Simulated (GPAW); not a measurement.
The Na K edge of atom 4 in NaYS2 (R-3m), with 6 S at 2.91 Å (octahedral, site symmetry -3m), was computed in 3 ways: full core hole (charged cell), half core hole and no core hole. Program and functional: GPAW, LDA, Gaussian full width 0.9 eV up to 4 eV, rising linearly to 3.5 eV at 25 eV; cells of 4 and 12 atoms (the run without a hole in the smaller).

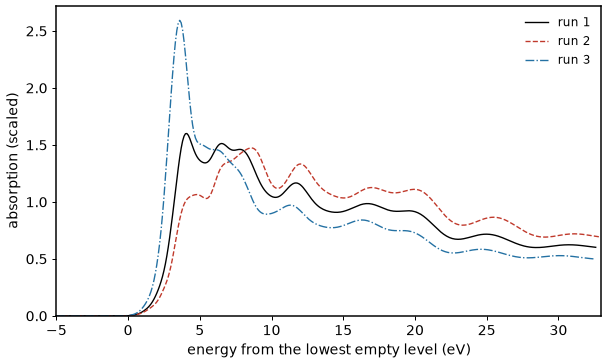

Each run is counted from its own lowest empty level or Fermi level and scaled to a mean of 1 over its first 20 eV.

Question: Which run is which?

Run 1: half core hole (area from −2 to 6 eV 4.7, main maxima 4.1 eV (1.60), 6.5 eV (1.51), 11.7 eV (1.17) and 16.7 eV (0.99)). Run 2: no core hole (area from −2 to 6 eV 3.2, main maxima 4.8 eV (1.06), 8.6 eV (1.47), 12.0 eV (1.33), 17.0 eV (1.13) and 19.9 eV (1.11)). Run 3: full core hole (charged cell) (area from −2 to 6 eV 7.0, main maxima 3.6 eV (2.59), 11.3 eV (0.97) and 16.3 eV (0.84)). With each curve scaled to its own mean, the area from −2 to 6 eV with the hole is 7.0 against 3.2, and the centre of weight from −1 to 20 eV moves by -2.0 eV: the hole pulls the absorber's empty states down.

Wall times in the study that this comes from, which may hold more runs than are used here (GPAW, LDA, NaYS2, cutoff 500 eV), all on 4 MPI ranks of Arm Neoverse V2, shared host:

| run | atoms | k-mesh | spectrum's k-mesh | empty bands | core hole | wall time |
| --- | --- | --- | --- | --- | --- | --- |
| SCF | 4 | 7×7×7 | – | – | – | 55 s |
| core-level spectrum | 4 | 7×7×7 | 7×7×7 | 62 | – | 3.2 min |
| core-level spectrum | 12 | 3×3×3 | 4×4×4 | 178 | FCH | 7.2 min |
| core-level spectrum | 12 | 3×3×3 | 4×4×4 | 178 | HCH | 7.2 min |

[Hosts, paths, dates, database ids (printed as entryN), source tags and the programs' standing remarks are cut or masked in the printed files.]

[Lists of maxima count a maximum above −3 eV only where it reaches 4 % of the highest in the window and stands out from its surroundings by 2 % of it (1.5 % where it reaches 55 %); shoulders and weaker maxima are passed over, and of the rest the first, up to two pre-edge ones and the few strongest are named.]
